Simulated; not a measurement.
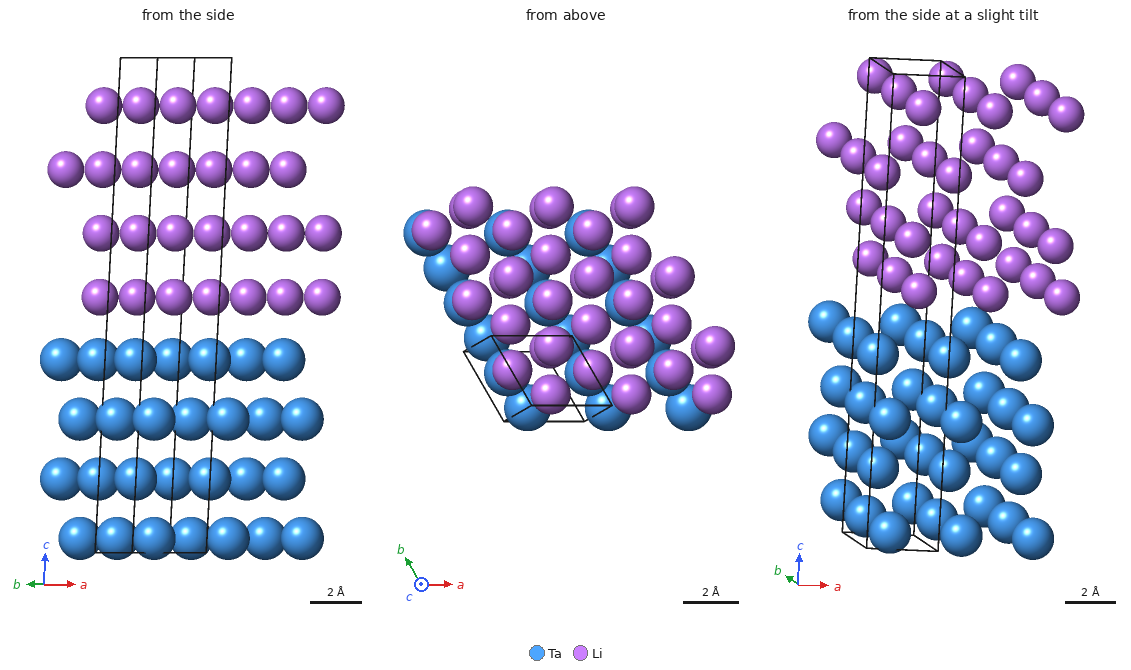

A spheres-only picture of a periodic stack of two materials, seen from the side, from above and from the side at a slight tilt; the box is the simulation cell in a reduced setting, and 3×3 cells are drawn in the plane (a layer on the cell's face shows at both ends).

Which crystals and which planes make up the interface?

Answer. Ta (1 1 1) (Fm-3m, 4 atoms) and Li (1 1 1) (Fm-3m, 4 atoms).

Give the in-plane cell and the period of the stack.

Answer. The in-plane vectors are 2.95 and 2.95 Å long, those of Ta, to which Li is strained; the stack repeats after 19.7 Å.

The atoms and the stacking vector were relaxed with DFT PBEsol, scalar-relativistic, plane waves, PAW, the in-plane cell held. The two parents, named as they started, are listed structures, not always the stable forms, and thin layers can change their stacking on relaxation.

The PBEsol cell relaxation behind this (8 atoms in its input) took 5.4 min (wall time) on one thread (processor not recorded). The program was a development build.
